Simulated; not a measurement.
## V3Si: single-point calculation

System: V3Si (Pm-3n, 8 atoms in the cell).
Method: DFT, PBE, PAW, plane waves, scalar-relativistic, spin-polarised.

The structure derives from an entry of the Crystallography Open Database. It belongs to a series of runs on one base structure; here: spin on, no starting moments, plain SCF.

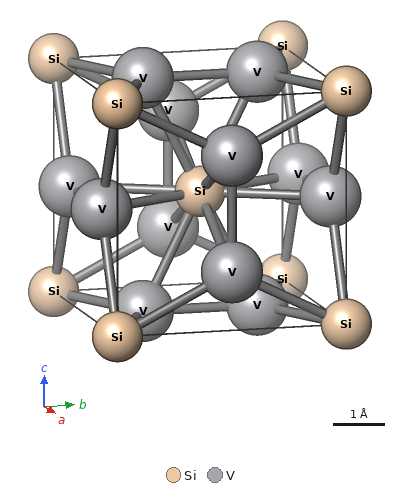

Figure 1. The input geometry (ball-and-stick view of the cell of the calculation, seen slightly off an axis). An atom can appear more than once, as a periodic image.

**Key numbers**

| quantity | value |
| --- | --- |
| outcome | converged |
| space group (tolerance 0.01 Å) | Pm-3n (223) |
| electrons treated | 86 |
| free energy | −18750.0007 eV |
| Fermi energy | 15.695 eV |
| net moment of the cell | 0.00 μB |
| integrated absolute moment | 0.00 μB |
| pressure | −1.09 GPa |
| largest force (length of the vector) | under 0.001 eV/Å |
| hardware | 2 threads of Intel Xeon @ 2.50GHz (Skylake/Cascade Lake), 189 GiB of memory available, shared host |
| wall time | 7.8 s (CPU time 14 s) |
| peak memory | 0.46 GiB |

Warnings of the run: spin is on but no starting moments are given; the state was not tested for a lower one.

**Input**
```yaml
crystal:
  lattice:
    - [4.712, 0.0, 0.0]
    - [0.0, 4.712, 0.0]
    - [0.0, 0.0, 4.712]
  atoms:
    - { symbol: Si, position: [0.0, 0.0, 0.0] }
    - { symbol: Si, position: [0.5, 0.5, 0.5] }
    - { symbol: V, position: [0.25, 0.0, 0.5] }
    - { symbol: V, position: [0.5, 0.75, 0.0] }
    - { symbol: V, position: [0.75, 0.0, 0.5] }
    - { symbol: V, position: [0.5, 0.25, 0.0] }
    - { symbol: V, position: [0.0, 0.5, 0.75] }
    - { symbol: V, position: [0.0, 0.5, 0.25] }
hamiltonian:
  xc: pbe
  pseudopotentials: { kind: paw }
basis:
  ecutwfc: 420
kpoints:
  mp_grid: { grid: [5, 5, 5] }
scf:
  occupations: { method: fermi_dirac, width: 0.1 }
  lower_state_search: "off"
output:
  forces: true
  stress: true
magnetization:
  spin_polarized: true
```

Run as:
```bash
dft run input.yaml --threads 2 --pin off --max-ram 5120MiB --backend cpu --events-out ev --progress --plain --runs-dir out
```

**Log**
```
band count auto-derived: 60 (N_el = 86.0; filled up to band 43; 52 by the electrons, moments and atoms)
Engine: dft, x86_64-unknown-linux-gnu
Pseudopotentials: kind: paw
Pseudopotential: Si, paw, valence charge 4, recommended cutoff 420 eV (normal), Si.paw
Pseudopotential: V, paw, valence charge 13, recommended cutoff 420 eV (normal), V.paw
Functional definition: PBE
  parameter kappa = 0.804
  parameter beta = 0.06672455060314922
  exchange = pbe_x(kappa = kappa, mu = beta*pi^2/3)
  correlation = pbe_c(beta = beta)
Crystal: 8 atoms, lattice volume = 104.620 Å³
Basis set: ecut = 420 eV, 2007 PW (Γ), exchange–correlation on 64×64×64 points (8 copies of the dense FFT grid, shifted against one another)
Bands: 60, of which v1, the nominal top of the filled ones, is band 43 counted from 1 (42 counted from 0)
Symmetry: 48 space group operations
Space group: Pm-3n (ITA 223), of the structure as read, at distance tolerance 4.7e-5 Å
k-points: 10 of 125
Non-local potential: Si, projectors of the file, l = 0: 2, l = 1: 2, l = 2: 2
Non-local potential: V, projectors of the file, l = 0: 3, l = 1: 2, l = 2: 3, l = 3: 1
PAW form: soft (Blöchl's): semilocal exchange-correlation on the pseudo side does not see the compensation charge
PAW one-centre angular grid: Si, 110 points (default); XC on 64 Gauss nodes
PAW one-centre angular grid: V, 590 points (default); XC on 64 Gauss nodes
Initial density: superposition of atomic densities (chi_scale 0.1, normalization cell, long waves kept (reshape's long-wave potential 0.00 eV rms))
Initial wavefunctions: pseudopotential atomic-orbital guess
Functional: x = pbe(κ = 0.804, μ = 0.2195149727645171), c = pbe(β = 0.06672455060314922)
SCF iter   1: F=—  HF=-18751.355077 eV  |F-HF|=—  |Δ(HF+E_count)|=         —  Δρ=3.43e-2 (↑3.43e-2 ↓3.43e-2)  dr2=4.12e0  dr2_m=0.00e0  M=0.000 μB ∫|m|=0.000 μB  β_m=0.30  ethr=3.10e-3  ⟨swp⟩=5.6  Hψ=2025  notcnv=0  defer=1
preconditioner: auto → Kerker (q_TF=auto, 2.641 Å⁻¹)  [metal: Δε(μ)=0.015 eV  Ē_g=5.099 eV  σ=0.100 eV  W_gap=0.04  n_scr=26 (ndim 8)  ℏωp=22.4 eV  f_vac=0.000  D(μ)=9.98/eV (n_scr^D=122)]
spin=Collinear: Kerker preconditioning applied to the charge; magnetization (m = ρ↑ − ρ↓) channel mixes plain (no charge-response kernel on spin).
SCF iter   2: F=—  HF=-18750.458178 eV  |F-HF|=—  |Δ(HF+E_count)|=   8.97e-1  Δρ=1.96e-2 (↑1.96e-2 ↓1.96e-2)  dr2=1.46e0  dr2_m=0.00e0  M=0.000 μB ∫|m|=0.000 μB  β_m=0.46  ethr=3.10e-3  ⟨swp⟩=2.0  Hψ=904  notcnv=0  defer=16
SCF iter   3: F=—  HF=-18741.241310 eV  |F-HF|=—  |Δ(HF+E_count)|=    9.22e0  Δρ=1.18e-1 (↑1.18e-1 ↓9.61e-2)  dr2=9.76e-1  dr2_m=1.09e1  M=11.535 μB ∫|m|=11.535 μB  ethr=1.70e-3  ⟨swp⟩=2.1  Hψ=905  notcnv=0  defer=16
Mixer restart at iter 3: flushing history
SCF iter   4: F=—  HF=-18748.135803 eV  |F-HF|=—  |Δ(HF+E_count)|=         —  Δρ=6.12e-2 (↑5.45e-2 ↓6.12e-2)  dr2=3.04e-1  dr2_m=3.16e0  M=4.866 μB ∫|m|=5.006 μB  β_m=0.46  ethr=1.13e-3  ⟨swp⟩=3.3  Hψ=2245  notcnv=0  defer=47
SCF iter   5: F=—  HF=-18749.039837 eV  |F-HF|=—  |Δ(HF+E_count)|=   9.04e-1  Δρ=4.37e-2 (↑4.37e-2 ↓4.26e-2)  dr2=1.04e-1  dr2_m=1.76e0  M=3.660 μB ∫|m|=3.814 μB  β_m=0.59  ethr=3.54e-4  ⟨swp⟩=2.0  Hψ=1785  notcnv=0  defer=18
SCF iter   6: F=—  HF=-18749.979300 eV  |F-HF|=—  |Δ(HF+E_count)|=   9.39e-1  Δρ=1.32e-2 (↑3.94e-3 ↓1.32e-2)  dr2=1.32e-1  dr2_m=5.64e-2  M=1.489 μB ∫|m|=1.583 μB  β_m=0.60  ethr=1.21e-4  ⟨swp⟩=2.1  Hψ=2380  notcnv=0  defer=18
SCF iter   7: F=—  HF=-18749.987865 eV  |F-HF|=—  |Δ(HF+E_count)|=   8.56e-3  Δρ=2.79e-3 (↑2.55e-3 ↓2.79e-3)  dr2=1.52e-3  dr2_m=6.40e-3  M=0.558 μB ∫|m|=0.643 μB  β_m=0.80  ethr=1.21e-4  ⟨swp⟩=2.5  Hψ=2277  notcnv=0  defer=18
SCF iter   8: F=—  HF=-18749.998680 eV  |F-HF|=—  |Δ(HF+E_count)|=   1.08e-2  Δρ=1.38e-3 (↑1.38e-3 ↓7.73e-4)  dr2=8.24e-4  dr2_m=1.02e-3  M=0.252 μB ∫|m|=0.281 μB  β_m=0.90  ethr=1.77e-6  ⟨swp⟩=2.1  Hψ=2141  notcnv=0  defer=18
SCF iter   9: F=—  HF=-18750.000524 eV  |F-HF|=—  |Δ(HF+E_count)|=   1.84e-3  Δρ=3.65e-4 (↑3.50e-4 ↓3.65e-4)  dr2=1.63e-5  dr2_m=1.19e-4  M=0.095 μB ∫|m|=0.098 μB  β_m=0.95  ethr=9.58e-7  ⟨swp⟩=2.1  Hψ=1917  notcnv=0  defer=18
Mixer restart at iter 9: flushing history
SCF iter  10: F=—  HF=-18750.000755 eV  |F-HF|=—  |Δ(HF+E_count)|=         —  Δρ=5.53e-5 (↑5.53e-5 ↓5.53e-5)  dr2=1.06e-5  dr2_m=0.00e0  M=0.000 μB ∫|m|=0.000 μB  β_m=0.95  ethr=1.90e-8  ⟨swp⟩=5.2  Hψ=1523  notcnv=0
SCF iter  11: F=—  HF=-18750.000732 eV  |F-HF|=—  |Δ(HF+E_count)|=   2.27e-5  Δρ=4.07e-5 (↑4.07e-5 ↓4.07e-5)  dr2=6.05e-6  dr2_m=0.00e0  M=0.000 μB ∫|m|=0.000 μB  β_m=0.77  ethr=1.23e-8  ⟨swp⟩=2.0  Hψ=1072  notcnv=0
SCF iter  12: F=—  HF=-18750.000730 eV  |F-HF|=—  |Δ(HF+E_count)|=   1.50e-6  Δρ=8.03e-6 (↑8.03e-6 ↓8.03e-6)  dr2=2.77e-7  dr2_m=0.00e0  M=0.000 μB ∫|m|=0.000 μB  β_m=0.88  ethr=7.03e-9  ⟨swp⟩=2.7  Hψ=1113  notcnv=0
SCF iter  13: F=-18750.000730 eV  HF=-18750.000730 eV  |F-HF|=1.44e-8  |Δ(HF+E_count)|=   8.52e-8  Δρ=2.05e-6 (↑2.05e-6 ↓2.05e-6)  dr2=1.63e-8  dr2_m=0.00e0  M=0.000 μB ∫|m|=0.000 μB  ethr=1.16e-10  ⟨swp⟩=3.6  Hψ=1493  notcnv=0
SCF 1 converged in 13 iterations: F = -18750.000730 eV  dr2 = 1.63e-8
  greatest PAW one-centre occupation: 1.000 electrons in one spin orbital (limit 2), on the V atom at site 7 (counted from 0), in its partial waves of l = 0
```

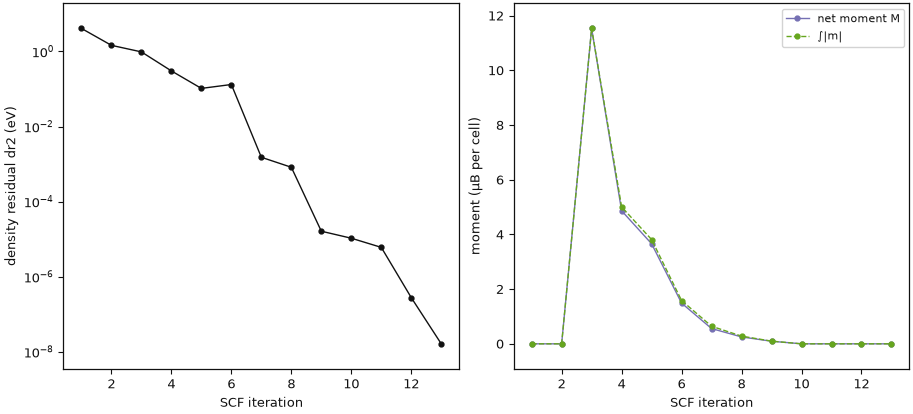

Figure 2. Convergence of the self-consistent field: density residual dr2 and magnetic moment against the SCF iteration. The residual falls almost steadily, with no more than small rises. The net moment starts and ends at 0.0 μB per cell, with excursions between 0.0 and 11.5 on the way, and ∫|m| falls to zero.

```
this state was not tested for a lower state beside it, because too few of the mixer's solves of this state at the end of the SCF gave a reading for the test (the SCF was short, the solves that were read can be of a state that the SCF has left, the mixer's history had been emptied shortly before, the bands' solves  [...]
SCF converged after 13 iterations
Magnetization: 0.0000 μB (43.0000 up, 43.0000 down)
Absolute magnetization: 0.0000 μB (∫|ρ↑−ρ↓|)
Spin contamination: 0.0000 ħ² per cell (⟨S²⟩ above its minimum at these occupations)
Per-site moments (μB) at R_I (Å): [(0.0, 1.0865613319665854), (0.0, 1.0865613319665854), (0.0, 0.9718500000000001), (0.0, 0.9718500000000001), (0.0, 0.9718500000000001), (0.0, 0.9718500000000001), (0.0, 0.9718500000000001), (0.0, 0.9718500000000001)]
Free energy (F): -18750.000730 eV
Harris-Foulkes:  -18750.000730 eV  (|F-HF|=1.44e-8)
Internal energy: -18749.639716 eV  (E = F + TS)
E sigma→0 (E₀):  -18749.820223 eV
Entropy (-TS):   -0.361014 eV (-45.127 meV/atom)
Fermi energy:    15.695217 eV
--- Per-component energies (eV) ---
  E_band       = -863.247508
  E_kinetic    = 2110.185775
  E_local      = -6233.600605  (includes V_loc(G=0)·N_el)
  E_nonlocal   = -223.217951
  E_hartree    = 2885.743599
  E_xc         = -898.347920
  E_vxc        = -1093.003681  (∫ρ·V_xc dr)
  E_paw        = -7704.122517  (= ΣΔE_a)
  E_vpaw       = -1195.110140  (= ΣTr[D̂ρ^β])
  E_aug_tail   = 0.001514  (compensation charges beyond the density's cutoff)
  E_ewald      = -8686.281612
  E_smearing   = -0.361014  (= −TS)
  E_closure    = 0.000000  (closes the sum)
  Σ components = -18750.000730   (vs F -18750.000730, Δ=0.00e0)
--- Forces (eV/Å), atoms counted from 1 ---
  atom   1  Si    -0.00000000     0.00000000     0.00000000
  atom   2  Si    -0.00000000     0.00000000     0.00000000
  atom   3  V      0.00000000    -0.00000000     0.00000000
  atom   4  V      0.00000000    -0.00000000     0.00000000
  atom   5  V      0.00000000     0.00000000     0.00000000
  atom   6  V     -0.00000000    -0.00000000     0.00000000
  atom   7  V      0.00000000     0.00000000     0.00000000
  atom   8  V      0.00000000     0.00000000     0.00000000
  max |Σ_I F_I| component: 2.66e-17 eV/Å
--- Stress (GPa, compression-positive) ---
       -1.092060       0.000000       0.000000
        0.000000      -1.092060       0.000000
        0.000000       0.000000      -1.092060
  P = ⅓ Tr σ = -1.0921 GPa (-10.921 kbar)
```
